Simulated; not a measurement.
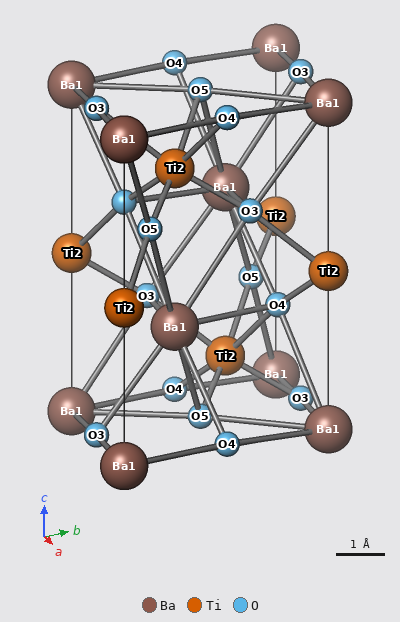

**Figure 1.** The input geometry (ball-and-stick view of the cell 3 times as large as that of the calculation, set on its symmetry axes, seen slightly off an axis; atoms are numbered from 1 in the order of the input). An atom can appear more than once, as a periodic image.

# Geometry relaxation of BaTiO3 (part 1 of 2)

The run: geometry relaxation of BaTiO3 (R3m, 5 atoms in the cell). Method and program: DFT PBE, scalar-relativistic, plane waves, PAW, no spin polarisation.

The structure derives from an entry of the Crystallography Open Database. It belongs to a series of runs on one base structure; here: the database's cell, atoms relaxed. Figures and captions count atoms from 1; the log counts them from 0 in places.

**Input**
```yaml
crystal:
  lattice:
    - [2.8273666084, 1.6323808724, 2.3183934932]
    - [-2.8273666084, 1.6323808724, 2.3183934932]
    - [0.0, -3.2647617449, 2.3183934932]
  atoms:
    - { symbol: Ba, position: [0.0, 0.0, 0.0] }
    - { symbol: Ti, position: [0.4845, 0.4845, 0.4845] }
    - { symbol: O, position: [0.5086, 0.5086, 0.0175] }
    - { symbol: O, position: [0.0175, 0.5086, 0.5086] }
    - { symbol: O, position: [0.5086, 0.0175, 0.5086] }
basis:
  ecutwfc: 420
kpoints:
  mp_grid: { grid: [6, 6, 6] }
hamiltonian:
  xc: pbe
scf:
  occupations: { method: gaussian, width: 0.02 }
output:
  forces: true
  stress: true
  eigenvalues: true
  write_density: true
  write_potential: true
  elf: true
  volumetric_format: npy
relax:
  adjacent_minimum: "off"
  f_tol: 0.01
  max_steps: 40
```

Machine: 1 thread of Arm Neoverse V1, 24 GiB of memory available, shared host.

Command:
```bash
dft run input.yaml --threads 1 --pin off --max-ram 2560MiB --backend cpu --events-out ev --progress --plain --runs-dir out
```

**The program's output**
```
Warning: output.stress: scf.convergence.dr2_threshold = 1e-7 eV (the SCF's general default) is looser than the 5e-10 eV advised for a printed stress (1e-10 eV for each atom of the cell: 5). What an SCF threshold leaves in a stress goes as its square root, and in the free energy as the threshold itself, and one threshold admits the most on a small cell: of the crystals measured, under no hybrid functional and no lock of the moments, on runs that ended without the residual-converged pass, on stresses that held no estimate of that error, the worst erred by over 100 MPa in a component at 1e-7 eV an atom and by under 5 at 1e-10. Every solve of this run answers to scf.convergence.dr2_threshold, and the tensor of one is reported: a single SCF on the reported geometry and on this run's grids (its basis.xc_grid and basis.ecutrho_ratio typed), with scf.convergence.dr2_threshold at 5e-10 eV or tighter, prints it and tightens no other solve. Else set scf.convergence.dr2_threshold to 5e-10 eV or tighter. The threshold is an SCF's pass mark: one that does not reach it within its budget of iterations ends unconverged, or closes short of it on a stop that the run arms, and scf.convergence.dr2_threshold's page says what that costs each kind of run
Engine: dft, aarch64-unknown-linux-gnu
Pseudopotentials: kind: paw
Pseudopotential: Ba, paw, valence charge 10, recommended cutoff 420 eV (normal), Ba.paw
Pseudopotential: Ti, paw, valence charge 12, recommended cutoff 420 eV (normal), Ti.paw
Pseudopotential: O, paw, valence charge 6, recommended cutoff 420 eV (normal), O.paw
Functional definition: PBE
  parameter kappa = 0.804
  parameter beta = 0.06672455060314922
  exchange = pbe_x(kappa = kappa, mu = beta*pi^2/3)
  correlation = pbe_c(beta = beta)
Crystal: 5 atoms, lattice volume = 64.201 Å³
Basis set: ecut = 420 eV, 1237 PW (Γ), exchange–correlation on 54×54×54 points (8 copies of the dense FFT grid, shifted against one another)
Bands: 25, of which v1, the nominal top of the filled ones, is band 20 counted from 1 (19 counted from 0)
Symmetry: 6 space group operations
Space group: R3m (ITA 160), of the structure as read, at distance tolerance 4.0e-5 Å
k-points: 32 of 216 (time reversal used)
Non-local potential: Ba, projectors of the file, l = 0: 3, l = 1: 2, l = 2: 2, l = 3: 2
Non-local potential: Ti, projectors of the file, l = 0: 3, l = 1: 2, l = 2: 3, l = 3: 1
Non-local potential: O, projectors of the file, l = 0: 2, l = 1: 2, l = 2: 1
PAW form: soft (Blöchl's): semilocal exchange-correlation on the pseudo side does not see the compensation charge
PAW one-centre angular grid: Ba, 194 points (default); XC on 64 Gauss nodes
PAW one-centre angular grid: Ti, 590 points (default); XC on 64 Gauss nodes
PAW one-centre angular grid: O, 110 points (default); XC on 64 Gauss nodes
Initial density: superposition of atomic densities (neutral atoms: chi_scale 0, normalization atom), corrected by the library's trained network
Initial wavefunctions: pseudopotential atomic-orbital guess
Functional: x = pbe(κ = 0.804, μ = 0.2195149727645171), c = pbe(β = 0.06672455060314922)
SCF iter   1: F=—  HF=-10159.592602 eV  |F-HF|=—  |Δ(HF+E_count)|=         —  Δρ=1.55e-3  dr2=9.45e-4  ethr=1.77e-3  ⟨swp⟩=6.5  Hψ=4096  notcnv=0
preconditioner: auto → Resta (q_TF=auto, 2.521 Å⁻¹)  ε∞=5.7  [insulator: Δε(μ)=2.419 eV  Ē_g=12.143 eV  σ=0.020 eV  W_gap=1.00  n_scr=18 (ndim 8)  ℏωp=26.2 eV  f_vac=0.000  D(μ)=0.00/eV (n_scr^D=0)  ε∞_Penn≈5.7]
SCF iter   2: F=—  HF=-10159.592433 eV  |F-HF|=—  |Δ(HF+E_count)|=   1.69e-4  Δρ=7.92e-4  dr2=2.66e-4  ethr=2.36e-6  ⟨swp⟩=2.0  Hψ=1717  notcnv=0  defer=8
SCF iter   3: F=—  HF=-10159.592602 eV  |F-HF|=—  |Δ(HF+E_count)|=   1.69e-4  Δρ=1.04e-4  dr2=1.17e-5  ethr=6.65e-7  ⟨swp⟩=2.7  Hψ=1153  notcnv=0  defer=11
iter 4 did not close the SCF: its close was put off for the readings that it lacked (scf_convergence_deferred on its scf_iter line)
SCF iter   4: F=-10159.592599 eV  HF=-10159.592600 eV  |F-HF|=8.59e-7  |Δ(HF+E_count)|=   2.05e-6  Δρ=4.39e-5  dr2=1.59e-6  ethr=2.91e-8  ⟨swp⟩=2.3  Hψ=1349  notcnv=0  defer=11
iter 5 did not close the SCF: its close was put off for the readings that it lacked (scf_convergence_deferred on its scf_iter line)
SCF iter   5: F=-10159.592600 eV  HF=-10159.592600 eV  |F-HF|=4.56e-9  |Δ(HF+E_count)|=   5.08e-8  Δρ=1.21e-5  dr2=6.00e-8  ethr=3.96e-9  ⟨swp⟩=2.6  Hψ=1304  notcnv=0  defer=11
SCF iter   6: F=-10159.592600 eV  HF=-10159.592600 eV  |F-HF|=7.06e-10  |Δ(HF+E_count)|=   2.60e-8  Δρ=2.00e-6  dr2=1.54e-9  ethr=1.50e-10  ⟨swp⟩=10.1  Hψ=6059  notcnv=0
SCF 1 converged in 6 iterations: F = -10159.592600 eV  dr2 = 1.54e-9
  greatest PAW one-centre occupation: 0.999 electrons in one spin orbital (limit 2), on the Ti atom at site 1 (counted from 0), in its partial waves of l = 0
relax step   1: F+E_penalty+E_count = -10159.59260006 eV  Δ(F+E_penalty+E_count) = +0.000e0 eV  max|allowed force component| = 1.370e-1 eV/Å  Δτ_max = 0.0000 Å  (6 SCF iters, dr2 threshold 2.50e-6 eV, accepted)
Initial density: handed on by an earlier stage of this run
Initial wavefunctions: those handed on with the density
iter 1 solved again at ethr=3.63e-5 eV; its pass at ethr=3.10e-3 eV (dr2=1.45e-2 eV) is discarded
SCF iter   1: F=—  HF=-10159.593924 eV  |F-HF|=—  |Δ(HF+E_count)|=         —  Δρ=3.27e-3  dr2=1.51e-2  ethr=3.63e-5  ⟨swp⟩=1.9  Hψ=3166  notcnv=0  defer=32
preconditioner: auto → Resta (q_TF=auto, 2.521 Å⁻¹)  ε∞=5.6  [insulator: Δε(μ)=2.441 eV  Ē_g=12.159 eV  σ=0.020 eV  W_gap=1.00  n_scr=18 (ndim 8)  ℏωp=26.2 eV  f_vac=0.000  D(μ)=0.00/eV (n_scr^D=0)  ε∞_Penn≈5.6]
SCF iter   2: F=—  HF=-10159.590368 eV  |F-HF|=—  |Δ(HF+E_count)|=   3.56e-3  Δρ=1.89e-3  dr2=5.25e-3  ethr=3.63e-5  ⟨swp⟩=2.2  Hψ=1147  notcnv=0  defer=32
SCF iter   3: F=—  HF=-10159.588576 eV  |F-HF|=—  |Δ(HF+E_count)|=   1.79e-3  Δρ=3.23e-4  dr2=5.28e-5  ethr=1.31e-5  ⟨swp⟩=2.0  Hψ=1267  notcnv=0  defer=32
SCF iter   4: F=—  HF=-10159.587980 eV  |F-HF|=—  |Δ(HF+E_count)|=   5.96e-4  Δρ=8.28e-5  dr2=3.63e-6  ethr=1.32e-7  ⟨swp⟩=2.4  Hψ=1382  notcnv=0  defer=32
iter 5 did not close the SCF: its close was put off for the readings that it lacked (scf_convergence_deferred on its scf_iter line)
SCF iter   5: F=-10159.587981 eV  HF=-10159.587981 eV  |F-HF|=1.86e-8  |Δ(HF+E_count)|=   1.38e-6  Δρ=2.35e-5  dr2=2.78e-7  ethr=9.07e-9  ⟨swp⟩=2.0  Hψ=1384  notcnv=0  defer=32
SCF iter   6: F=-10159.587982 eV  HF=-10159.587982 eV  |F-HF|=9.84e-9  |Δ(HF+E_count)|=   1.58e-7  Δρ=6.91e-6  dr2=2.44e-8  ethr=6.95e-10  ⟨swp⟩=13.0  Hψ=6232  notcnv=0
SCF 2 converged in 6 iterations: F = -10159.587982 eV  dr2 = 2.44e-8
relax step   2: F+E_penalty+E_count = -10159.58798158 eV  Δ(F+E_penalty+E_count) = +4.618e-3 eV  max|allowed force component| = 2.982e-1 eV/Å  Δτ_max = 0.0572 Å  (6 SCF iters, dr2 threshold 1.17e-6 eV, rejected (line search))
SCF iter   1: F=—  HF=-10159.598000 eV  |F-HF|=—  |Δ(HF+E_count)|=         —  Δρ=2.39e-3  dr2=6.53e-3  ethr=1.63e-4  ⟨swp⟩=4.0  Hψ=2260  notcnv=0  defer=32
preconditioner: auto → Resta (q_TF=auto, 2.521 Å⁻¹)  ε∞=5.7  [insulator: Δε(μ)=2.430 eV  Ē_g=12.135 eV  σ=0.020 eV  W_gap=1.00  n_scr=18 (ndim 8)  ℏωp=26.2 eV  f_vac=0.000  D(μ)=0.00/eV (n_scr^D=0)  ε∞_Penn≈5.7]
SCF iter   2: F=—  HF=-10159.596457 eV  |F-HF|=—  |Δ(HF+E_count)|=   1.54e-3  Δρ=1.31e-3  dr2=2.14e-3  ethr=1.63e-5  ⟨swp⟩=1.2  Hψ=1064  notcnv=0  defer=32
SCF iter   3: F=—  HF=-10159.595739 eV  |F-HF|=—  |Δ(HF+E_count)|=   7.18e-4  Δρ=2.17e-4  dr2=3.07e-5  ethr=5.35e-6  ⟨swp⟩=2.0  Hψ=1158  notcnv=0  defer=32
SCF iter   4: F=—  HF=-10159.595209 eV  |F-HF|=—  |Δ(HF+E_count)|=   5.30e-4  Δρ=6.59e-5  dr2=1.75e-6  ethr=7.67e-8  ⟨swp⟩=2.1  Hψ=1392  notcnv=0  defer=32
SCF iter   5: F=—  HF=-10159.595210 eV  |F-HF|=—  |Δ(HF+E_count)|=   1.15e-6  Δρ=1.73e-5  dr2=1.27e-7  ethr=4.38e-9  ⟨swp⟩=2.0  Hψ=1382  notcnv=0  defer=32
SCF iter   6: F=-10159.595210 eV  HF=-10159.595210 eV  |F-HF|=2.30e-9  |Δ(HF+E_count)|=   7.65e-8  Δρ=4.98e-6  dr2=9.45e-9  ethr=2.50e-10  ⟨swp⟩=13.3  Hψ=6164  notcnv=0
SCF 3 converged in 6 iterations: F = -10159.595210 eV  dr2 = 9.45e-9
relax step   3: F+E_penalty+E_count = -10159.59520979 eV  Δ(F+E_penalty+E_count) = -2.610e-3 eV  max|allowed force component| = 7.777e-2 eV/Å  Δτ_max = 0.0205 Å  (6 SCF iters, accepted)
SCF iter   1: F=—  HF=-10159.596038 eV  |F-HF|=—  |Δ(HF+E_count)|=         —  Δρ=3.88e-4  dr2=4.61e-5  ethr=3.33e-6  ⟨swp⟩=2.0  Hψ=1905  notcnv=0  defer=32
preconditioner: auto → Resta (q_TF=auto, 2.521 Å⁻¹)  ε∞=5.7  [insulator: Δε(μ)=2.419 eV  Ē_g=12.138 eV  σ=0.020 eV  W_gap=1.00  n_scr=18 (ndim 8)  ℏωp=26.2 eV  f_vac=0.000  D(μ)=0.00/eV (n_scr^D=0)  ε∞_Penn≈5.7]
SCF iter   2: F=—  HF=-10159.595469 eV  |F-HF|=—  |Δ(HF+E_count)|=   5.69e-4  Δρ=1.92e-4  dr2=9.59e-6  ethr=1.15e-7  ⟨swp⟩=2.4  Hψ=1471  notcnv=0  defer=32
iter 3 did not close the SCF: its close was put off for the readings that it lacked (scf_convergence_deferred on its scf_iter line)
SCF iter   3: F=-10159.595468 eV  HF=-10159.595468 eV  |F-HF|=5.40e-8  |Δ(HF+E_count)|=   8.54e-7  Δρ=2.27e-5  dr2=1.23e-7  ethr=2.40e-8  ⟨swp⟩=2.0  Hψ=1175  notcnv=0  defer=32
iter 4 did not close the SCF: its close was put off for the readings that it lacked (scf_convergence_deferred on its scf_iter line)
SCF iter   4: F=-10159.595468 eV  HF=-10159.595468 eV  |F-HF|=8.49e-10  |Δ(HF+E_count)|=   6.91e-8  Δρ=5.93e-6  dr2=1.51e-8  ethr=3.07e-10  ⟨swp⟩=2.2  Hψ=1421  notcnv=0  defer=32
iter 5 did not close the SCF: its close was put off for the readings that it lacked (scf_convergence_deferred on its scf_iter line)
SCF iter   5: F=-10159.595468 eV  HF=-10159.595468 eV  |F-HF|=6.37e-10  |Δ(HF+E_count)|=   5.46e-9  Δρ=1.53e-6  dr2=1.47e-9  ethr=3.79e-11  ⟨swp⟩=2.2  Hψ=1121  notcnv=0  defer=32
SCF iter   6: F=-10159.595468 eV  HF=-10159.595468 eV  |F-HF|=4.91e-11  |Δ(HF+E_count)|=  5.46e-12  Δρ=5.05e-7  dr2=1.42e-10  ethr=3.67e-12  ⟨swp⟩=10.0  Hψ=5045  notcnv=0
SCF 4 converged in 6 iterations: F = -10159.595468 eV  dr2 = 1.42e-10
relax step   4: F+E_penalty+E_count = -10159.59546781 eV  Δ(F+E_penalty+E_count) = -2.580e-4 eV  max|allowed force component| = 4.457e-2 eV/Å  Δτ_max = 0.0036 Å  (6 SCF iters, dr2 threshold 3.78e-7 eV, accepted)
SCF iter   1: F=—  HF=-10159.596415 eV  |F-HF|=—  |Δ(HF+E_count)|=         —  Δρ=8.93e-4  dr2=5.31e-4  ethr=2.63e-6  ⟨swp⟩=2.5  Hψ=2063  notcnv=0  defer=32
preconditioner: auto → Resta (q_TF=auto, 2.521 Å⁻¹)  ε∞=5.7  [insulator: Δε(μ)=2.381 eV  Ē_g=12.124 eV  σ=0.020 eV  W_gap=1.00  n_scr=18 (ndim 8)  ℏωp=26.2 eV  f_vac=0.000  D(μ)=0.00/eV (n_scr^D=0)  ε∞_Penn≈5.7]
SCF iter   2: F=—  HF=-10159.595749 eV  |F-HF|=—  |Δ(HF+E_count)|=   6.66e-4  Δρ=4.87e-4  dr2=1.68e-4  ethr=1.33e-6  ⟨swp⟩=1.0  Hψ=1056  notcnv=0  defer=32
SCF iter   3: F=—  HF=-10159.595714 eV  |F-HF|=—  |Δ(HF+E_count)|=   3.54e-5  Δρ=5.63e-5  dr2=1.96e-6  ethr=4.21e-7  ⟨swp⟩=2.8  Hψ=1357  notcnv=0  defer=32
iter 4 did not close the SCF: its close was put off for the readings that it lacked (scf_convergence_deferred on its scf_iter line)
SCF iter   4: F=-10159.595714 eV  HF=-10159.595714 eV  |F-HF|=7.64e-9  |Δ(HF+E_count)|=   9.62e-9  Δρ=2.03e-5  dr2=1.94e-7  ethr=4.90e-9  ⟨swp⟩=2.1  Hψ=1383  notcnv=0  defer=32
iter 5 did not close the SCF: its close was put off for the readings that it lacked (scf_convergence_deferred on its scf_iter line)
SCF iter   5: F=-10159.595714 eV  HF=-10159.595714 eV  |F-HF|=2.91e-10  |Δ(HF+E_count)|=   5.17e-8  Δρ=4.22e-6  dr2=1.01e-8  ethr=4.85e-10  ⟨swp⟩=2.4  Hψ=1319  notcnv=0  defer=32
SCF iter   6: F=-10159.595714 eV  HF=-10159.595714 eV  |F-HF|=1.62e-10  |Δ(HF+E_count)|=   3.51e-9  Δρ=1.06e-6  dr2=6.29e-10  ethr=2.52e-11  ⟨swp⟩=11.0  Hψ=5343  notcnv=0
SCF 5 converged in 6 iterations: F = -10159.595714 eV  dr2 = 6.29e-10
relax step   5: F+E_penalty+E_count = -10159.59571395 eV  Δ(F+E_penalty+E_count) = -2.461e-4 eV  max|allowed force component| = 4.834e-3 eV/Å  Δτ_max = 0.0053 Å  (6 SCF iters, dr2 threshold 6.40e-7 eV, accepted)
iter 1 solved again at ethr=5.18e-10 eV; its pass at ethr=3.10e-3 eV (dr2=2.07e-7 eV) is discarded
SCF iter   1: F=—  HF=-10159.596290 eV  |F-HF|=—  |Δ(HF+E_count)|=         —  Δρ=2.33e-5  dr2=2.08e-7  ethr=5.18e-10  ⟨swp⟩=2.4  Hψ=2782  notcnv=0
preconditioner: auto → Resta (q_TF=auto, 2.521 Å⁻¹)  ε∞=5.7  [insulator: Δε(μ)=2.369 eV  Ē_g=12.111 eV  σ=0.020 eV  W_gap=1.00  n_scr=18 (ndim 8)  ℏωp=26.2 eV  f_vac=0.000  D(μ)=0.00/eV (n_scr^D=0)  ε∞_Penn≈5.7]
SCF iter   2: F=—  HF=-10159.595714 eV  |F-HF|=—  |Δ(HF+E_count)|=   5.76e-4  Δρ=1.09e-5  dr2=4.17e-8  ethr=2.50e-10  ⟨swp⟩=7.3  Hψ=5846  notcnv=0
iter 3 did not close the SCF: its close was put off for the readings that it lacked (scf_convergence_deferred on its scf_iter line)
SCF iter   3: F=-10159.595714 eV  HF=-10159.595714 eV  |F-HF|=5.77e-9  |Δ(HF+E_count)|=   2.24e-9  Δρ=7.13e-6  dr2=1.72e-8  ethr=1.04e-10  ⟨swp⟩=1.0  Hψ=768  notcnv=0
iter 4 did not close the SCF: its close was put off for the readings that it lacked (scf_convergence_deferred on its scf_iter line)
SCF iter   4: F=-10159.595714 eV  HF=-10159.595714 eV  |F-HF|=2.02e-9  |Δ(HF+E_count)|=   2.38e-9  Δρ=3.94e-6  dr2=5.62e-9  ethr=4.31e-11  ⟨swp⟩=1.0  Hψ=768  notcnv=0
iter 5 did not close the SCF: its close was put off for the readings that it lacked (scf_convergence_deferred on its scf_iter line)
SCF iter   5: F=-10159.595714 eV  HF=-10159.595714 eV  |F-HF|=6.04e-10  |Δ(HF+E_count)|=  7.75e-10  Δρ=2.06e-6  dr2=1.60e-9  ethr=1.40e-11  ⟨swp⟩=1.0  Hψ=768  notcnv=0
SCF iter   6: F=-10159.595714 eV  HF=-10159.595714 eV  |F-HF|=2.11e-10  |Δ(HF+E_count)|=  1.93e-10  Δρ=1.20e-6  dr2=5.44e-10  ethr=3.99e-12  ⟨swp⟩=5.0  Hψ=4065  notcnv=0
SCF 6 converged in 6 iterations: F = -10159.595714 eV  dr2 = 5.44e-10
relax step   6: F+E_penalty+E_count = -10159.59571395 eV  Δ(F+E_penalty+E_count) = +1.219e-10 eV  max|allowed force component| = 4.833e-3 eV/Å  Δτ_max = 0.0000 Å  (6 SCF iters, accepted)
```

Cost: the PBE relaxation behind this (5 atoms in its input) needed 45 s (wall time) on one thread of Arm Neoverse V1. The machine was shared, so the time is rough. The program was a development build.
